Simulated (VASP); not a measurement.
# Al2Cl: structure and properties in VASP, part 3 of 5

Aim: relax Al2Cl, then compute properties on the relaxed cell. The cell is invented: other elements were put on sites of a known structure type. It may not be a known or stable phase.

VASP 6.6.1, plane waves and PAW; the level of theory is named at each step.

Still holding for the runs below: This run has no spin polarisation. Its electron count is odd, so without a moment it is a metal by construction.

So far. Step 3 (Relaxing cell and atoms (revTPSS + D4)): It ends with forces that vanish by symmetry and a pressure of 0.00 GPa. Step 4 (Single point with fields (revTPSS + D4)): In this run the pressure is 0.00 GPa, small enough to go on. The relaxed cell has a = 6.960 Å (conventional setting).

### 5. Band structure (revTPSS + D4)

Level of this step: revTPSS with D4; plane waves and PAW (Al, Cl); invented cell (VASP).

Levels along the symmetry lines show where the bands peak and cross; KPOINTS_OPT computes them in the converged potential.

INCAR reads:

```
SYSTEM = Al2Cl
PREC = Accurate
ENCUT = 400
EDIFF = 1E-06
NELM = 100
ISMEAR = 0
SIGMA = 0.05
LREAL = .FALSE.
ALGO = Normal
METAGGA = RTPSS
IVDW = 13
VDW_S6 = 1
VDW_S8 = 1.53089454
VDW_A1 = 0.44880597
VDW_A2 = 4.64042317
LASPH = .TRUE.
NBANDS = 19
LORBIT = 11
LWAVE = .FALSE.
LCHARG = .FALSE.
```

POSCAR reads:

```
Al2Cl
1.0
    0.0000000000      3.4802119082      3.4802119082
    3.4802119082      0.0000000000      3.4802119082
    3.4802119082      3.4802119082      0.0000000000
Al Cl
2 1
Direct
    0.2500000000      0.2500000000      0.2500000000
    0.7500000000      0.7500000000      0.7500000000
    0.0000000000      0.0000000000      0.0000000000
```

KPOINTS reads:

```
Automatic mesh
0
Gamma
6 6 6
0 0 0
```

KPOINTS_OPT reads:

```
Line mode
16
Line-mode
Reciprocal
  0.00000000   0.00000000   0.00000000 GAMMA
  0.50000000   0.00000000   0.50000000 X

  0.50000000   0.00000000   0.50000000 X
  0.50000000   0.25000000   0.75000000 W

  0.50000000   0.25000000   0.75000000 W
  0.37500000   0.37500000   0.75000000 K

  0.37500000   0.37500000   0.75000000 K
  0.00000000   0.00000000   0.00000000 GAMMA

  0.00000000   0.00000000   0.00000000 GAMMA
  0.50000000   0.50000000   0.50000000 L

  0.50000000   0.50000000   0.50000000 L
  0.62500000   0.25000000   0.62500000 U

  0.62500000   0.25000000   0.62500000 U
  0.50000000   0.25000000   0.75000000 W

  0.50000000   0.25000000   0.75000000 W
  0.50000000   0.50000000   0.50000000 L

  0.50000000   0.50000000   0.50000000 L
  0.37500000   0.37500000   0.75000000 K

  0.62500000   0.25000000   0.62500000 U
  0.50000000   0.00000000   0.50000000 X
```

Potentials, in the order of the species: Al and Cl (PBE family, release 64).

The run is started by

```console
$ mpirun -np 1 vasp_std
```

The log of the run:

```text
[... set-up lines as in an earlier step ...]
 entering main loop
       N       E                     dE             d eps       ncg     rms          rms(c)
DAV:   1     0.283985540859E+02    0.28399E+02   -0.35897E+03   608   0.430E+02
DAV:   2    -0.807221059056E+01   -0.36471E+02   -0.31214E+02   865   0.106E+02
DAV:   3    -0.123442683058E+02   -0.42721E+01   -0.42198E+01   824   0.312E+01
DAV:   4    -0.124061031865E+02   -0.61835E-01   -0.61809E-01   834   0.485E+00
DAV:   5    -0.124078025428E+02   -0.16994E-02   -0.16993E-02   850   0.765E-01    0.876E+00
DAV:   6    -0.116269851112E+02    0.78082E+00   -0.92954E+00   608   0.219E+01    0.448E+00
DAV:   7    -0.116088449495E+02    0.18140E-01   -0.31822E-01   787   0.257E+00    0.273E+00
DAV:   8    -0.116179925880E+02   -0.91476E-02   -0.44414E-02   691   0.951E-01    0.113E+00
DAV:   9    -0.116120157563E+02    0.59768E-02   -0.11320E-02   713   0.453E-01    0.735E-01
DAV:  10    -0.116127065605E+02   -0.69080E-03   -0.47911E-03   688   0.313E-01    0.236E-01
DAV:  11    -0.116126750264E+02    0.31534E-04   -0.16775E-04   732   0.711E-02    0.183E-01
DAV:  12    -0.116126886500E+02   -0.13624E-04   -0.28255E-05   677   0.290E-02    0.279E-02
DAV:  13    -0.116126883661E+02    0.28398E-06   -0.21664E-06   741   0.777E-03
   1 F= -.12884976E+02 E0= -.12884147E+02  d E =-.165659E-02
 Start KPOINTS_OPT (optional k-point list driver)
k-point batch [1-16\160]
       N       E                     dE             ncg
DAV:   1    -0.710934070939E+02   -0.31924E+04      608
DAV:   2    -0.519466561502E+03   -0.44837E+03      827
DAV:   3    -0.557877839010E+03   -0.38411E+02      682
DAV:   4    -0.558188382697E+03   -0.31054E+00      759
DAV:   5    -0.558193928154E+03   -0.55455E-02      742
DAV:   6    -0.558194077173E+03   -0.14902E-03      791
DAV:   7    -0.558194081543E+03   -0.43701E-05      734
DAV:   8    -0.558194081670E+03   -0.12673E-06      490
[...]
k-point batch [145-160\160]
       N       E                     dE             ncg
DAV:   1    -0.127878549032E+03   -0.53367E+04      608
DAV:   2    -0.534450037633E+03   -0.40657E+03      790
DAV:   3    -0.567569753359E+03   -0.33120E+02      745
DAV:   4    -0.567875858414E+03   -0.30611E+00      818
DAV:   5    -0.567881515982E+03   -0.56576E-02      769
DAV:   6    -0.567881680311E+03   -0.16433E-03      866
DAV:   7    -0.567881686132E+03   -0.58210E-05      713
DAV:   8    -0.567881686317E+03   -0.18478E-06      695
```

It took 1.8 min on 1 MPI rank of Intel Xeon 6975P-C (Granite Rapids), shared host; peak memory 0.17 GiB.

From OUTCAR (step 5):

```text
   k-points           NKPTS =     16   k-points in BZ     NKDIM =     16   number of bands    NBANDS=     19

   NELECT =      13.0000    total number of electrons

 E-fermi :   3.5407

 k-point     2 :       0.1667    0.0000    0.0000
  band No.  band energies     occupation
    ...
      2      -2.7931      2.00000
      3      -1.4578      2.00000
      4      -1.4578      2.00000
      5      -0.8481      2.00000
      6       1.8811      2.00000
      7       4.0067      0.00000
      8       4.0067      0.00000
      9       5.0660      0.00000
     10       6.7376      0.00000
     11       6.7376      0.00000
    ...

  DFT-D4 for vdW energy calculation

  Edisp (eV):   -1.27229

  Total      -0.00056    -0.00056    -0.00056     0.00000     0.00000    -0.00000
  in kB      -0.01071    -0.01071    -0.01071     0.00000     0.00000    -0.00000
  external pressure =       -0.01 kB  Pullay stress =        0.00 kB

 POSITION                                       TOTAL-FORCE (eV/Angst)
 -----------------------------------------------------------------------------------
      1.74011      1.74011      1.74011         0.000000     -0.000000      0.000000
      5.22032      5.22032      5.22032        -0.000000     -0.000000     -0.000000
      0.00000      0.00000      0.00000         0.000000      0.000000      0.000000
 -----------------------------------------------------------------------------------
    total drift:                                0.000000     -0.000000      0.000000

  FREE ENERGIE OF THE ION-ELECTRON SYSTEM (eV)
  ---------------------------------------------------
  free  energy   TOTEN  =       -12.8849755105 eV

  energy  without entropy=      -12.8833189181  energy(sigma->0) =      -12.88414721

[... 9 parts as in an earlier step ...]

[... 7 further parts left out ...]
```

Numbers from this step:

```
bands    : 19
pressure : -0.001071 GPa
```

The electronic bands at the labelled points (eV, zero at the Fermi level; # counts the bands kept):

```tsv
point	#3	#4	#5	#6	#7	#8	#9	#10
Γ	-4.94	-4.94	-0.76	0.27	0.27	0.27	4.18	4.18
X	-5.50	-3.26	-1.72	-1.22	1.59	1.59	4.54	4.96
W	-5.58	-1.97	-1.97	-0.44	-0.32	2.57	2.57	5.24
K	-5.39	-2.74	-1.54	-0.91	0.90	1.52	3.36	4.82
Γ	-4.94	-4.94	-0.76	0.27	0.27	0.27	4.18	4.18
L	-5.15	-4.29	-1.23	0.74	0.74	1.93	3.09	3.09
U	-5.39	-2.74	-1.54	-0.91	0.90	1.52	3.36	4.82
W	-5.58	-1.97	-1.97	-0.44	-0.32	2.57	2.57	5.24
L	-5.15	-4.29	-1.23	0.74	0.74	1.93	3.09	3.09
K	-5.39	-2.74	-1.54	-0.91	0.90	1.52	3.36	4.82
jump to U	-5.39	-2.74	-1.54	-0.91	0.90	1.52	3.36	4.82
X	-5.50	-3.26	-1.72	-1.22	1.59	1.59	4.54	4.96
```

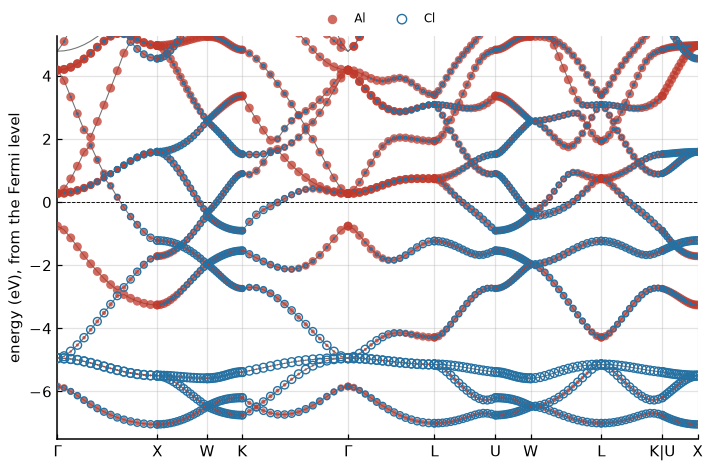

Electronic bands along the path; dots are coloured as in the legend, and their area grows with the weight.

There is no gap at this level.

Of the bands kept, 2 cross the Fermi level on this path.

### 6. Total and projected DOS (revTPSS + D4)

A density of states needs more k-points than a total energy; ISMEAR = -5 takes tetrahedra, and LORBIT projects the states on the PAW spheres. The mesh is finer than in the run before.

INCAR, as its differences from that of step 5:

```diff
@@ -5,3 +5,3 @@
 NELM = 100
-ISMEAR = 0
+ISMEAR = -5
 SIGMA = 0.05
@@ -20 +20,2 @@
 LCHARG = .FALSE.
+NEDOS = 2001
```

POSCAR is that of step 5.

KPOINTS reads:

```
Automatic mesh
0
Gamma
8 8 8
0 0 0
```

The run is started by

```console
$ mpirun -np 1 vasp_std
```

The log of the run:

```text
[... set-up lines as in an earlier step ...]
 entering main loop
       N       E                     dE             d eps       ncg     rms          rms(c)
DAV:   1     0.279095001705E+02    0.27910E+02   -0.35765E+03  1102   0.428E+02
DAV:   2    -0.821171004544E+01   -0.36121E+02   -0.30841E+02  1569   0.105E+02
DAV:   3    -0.123584281389E+02   -0.41467E+01   -0.40942E+01  1513   0.308E+01
DAV:   4    -0.124173457288E+02   -0.58918E-01   -0.58914E-01  1513   0.479E+00
DAV:   5    -0.124188624338E+02   -0.15167E-02   -0.15176E-02  1533   0.735E-01    0.878E+00
DAV:   6    -0.116361709659E+02    0.78269E+00   -0.92489E+00  1102   0.219E+01    0.454E+00
DAV:   7    -0.116178219899E+02    0.18349E-01   -0.32353E-01  1452   0.260E+00    0.276E+00
DAV:   8    -0.116272225067E+02   -0.94005E-02   -0.46212E-02  1276   0.964E-01    0.112E+00
DAV:   9    -0.116208554075E+02    0.63671E-02   -0.11710E-02  1285   0.463E-01    0.739E-01
DAV:  10    -0.116215569669E+02   -0.70156E-03   -0.50636E-03  1272   0.321E-01    0.240E-01
DAV:  11    -0.116215275464E+02    0.29421E-04   -0.17286E-04  1294   0.719E-02    0.189E-01
DAV:  12    -0.116215468795E+02   -0.19333E-04   -0.29155E-05  1233   0.295E-02    0.295E-02
DAV:  13    -0.116215465621E+02    0.31735E-06   -0.24422E-06  1344   0.805E-03
   1 F= -.12893834E+02 E0= -.12893834E+02  d E =0.000000E+00
 -----------------------------------------------------------------------------
|                                                                             |
|           W    W    AA    RRRRR   N    N  II  N    N   GGGG   !!!           |
|           W    W   A  A   R    R  NN   N  II  NN   N  G    G  !!!           |
|           W    W  A    A  R    R  N N  N  II  N N  N  G       !!!           |
|           W WW W  AAAAAA  RRRRR   N  N N  II  N  N N  G  GGG   !            |
|           WW  WW  A    A  R   R   N   NN  II  N   NN  G    G                |
|           W    W  A    A  R    R  N    N  II  N    N   GGGG   !!!           |
|                                                                             |
|     Tetrahedron method does not include variations of the Fermi             |
|     occupations, so forces and stress will be inaccurate. We suggest        |
|     using a different smearing scheme ISMEAR = 1 or 2 for metals in         |
|     relaxations.                                                            |
|                                                                             |
 -----------------------------------------------------------------------------
```

Wall time 37 s (1 MPI rank); peak memory 0.18 GiB.

Parts of OUTCAR (step 6):

```text
   k-points           NKPTS =     29   k-points in BZ     NKDIM =     29   number of bands    NBANDS=     19

   NELECT =      13.0000    total number of electrons

 E-fermi :   3.4773

 k-point     1 :       0.0000    0.0000    0.0000
  band No.  band energies     occupation
    ...
      2      -2.3016      2.00000
      3      -1.3988      2.00000
      4      -1.3988      2.00000
      5      -1.3988      2.00000
      6       2.7771      2.00000
      7       3.8107      0.00000
      8       3.8107      0.00000
      9       3.8107      0.00000
     10       7.7205      0.00000
     11       7.7205      0.00000
    ...

  DFT-D4 for vdW energy calculation

  Edisp (eV):   -1.27229

  Total       0.00370     0.00370     0.00370    -0.00000     0.00000    -0.00000
  in kB       0.07033     0.07033     0.07033    -0.00000     0.00000    -0.00000
  external pressure =        0.07 kB  Pullay stress =        0.00 kB

 POSITION                                       TOTAL-FORCE (eV/Angst)
 -----------------------------------------------------------------------------------
      1.74011      1.74011      1.74011         0.000000      0.000000      0.000000
      5.22032      5.22032      5.22032        -0.000000     -0.000000      0.000000
      0.00000      0.00000      0.00000        -0.000000     -0.000000     -0.000000
 -----------------------------------------------------------------------------------
    total drift:                                0.000000      0.000000      0.000000

  FREE ENERGIE OF THE ION-ELECTRON SYSTEM (eV)
  ---------------------------------------------------
  free  energy   TOTEN  =       -12.8938337066 eV

  energy  without entropy=      -12.8938337066  energy(sigma->0) =      -12.89383371

[... 6 parts as in an earlier step ...]

[... 10 further parts left out ...]
```

With tetrahedra the forces and stress of a metal are not exact derivatives of the energy.

This step gave:

- irreducible k-points: 29
- free energy (TOTEN): -12.89 eV
- Fermi energy: 3.477 eV
- pressure: 0.007033 GPa
- DOS at the Fermi level: 1.378 states/eV/cell

The density of states has structure finer than the step of the table below, so its rows give means over 1 eV, whole bins alone (the curve runs from -12.0 to 4.82 eV). Peaks (eV: height): total -6.8: 8.98, -5.1: 6.32, -1.7: 3.52, 1.1: 4.32; Cl p -6.8: 2.34, -5.1: 3.41, -1.7: 1.02; Al p 0.5: 0.464, 1.0: 0.686, 2.1: 0.437, 2.9: 0.493; Al s -6.8: 1.13, -6.1: 0.255, -2.9: 0.526, -1.7: 0.807.

States under -12.0 eV and over 4.8 eV are left out. Density of states against energy, zero at the Fermi level; means over each step; values in states/eV/cell:

```tsv
energy (eV)	total	Cl p	Al p	Al s
-8	0	0	0	0
-7	1.87	0.488	0.0134	0.235
-6	1.50	0.532	0.0207	0.123
-5	2.69	1.38	0.0489	0.0203
-4	0.500	0.128	0.00872	0.0790
-3	1.35	0.264	0.0243	0.293
-2	1.98	0.484	0.0279	0.473
-1	0.507	0.0979	0.0291	0.0577
0	1.50	0.133	0.169	0.0243
1	2.46	0.177	0.391	0.0271
2	1.77	0.131	0.284	0.0423
3	1.89	0.0764	0.332	0.0671
4	1.49	0.0378	0.292	0.0559
```

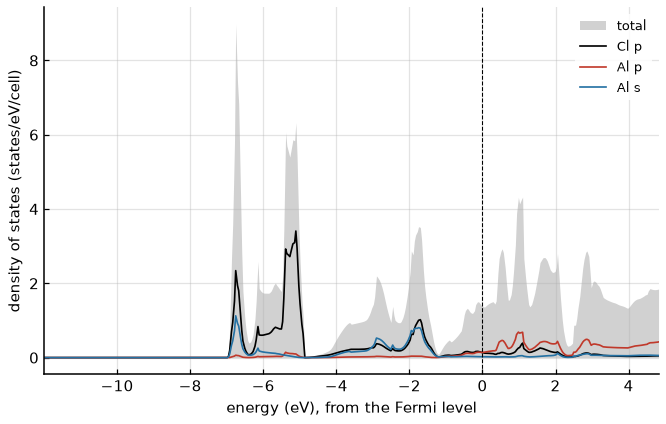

Density of states, plotted against energy.

The finer mesh and the other smearing move the Fermi level by -0.06 eV from the 6×6×6 run, one measure of the sampling error in the zero of the bands above.

[end of part 3 of 5]

[Lines on the potential files, build, host, timing and source positions are cut from VASP's logs without a mark.]

[Logs are printed without paths, hosts, clocks, repeated set-up lines and the standing remarks that a program may print on its own settings, such as how far it seeks lower states.]

[Hosts, paths, dates, database ids (printed as entryN), source tags and the programs' standing remarks are cut or masked in the printed files.]

[A measured line is paired with the nearest computed mode of its activity, which favours agreement.]

[In band tables of VASP the shares of atoms and orbitals are scaled to a sum of 1 inside the atoms' spheres.]
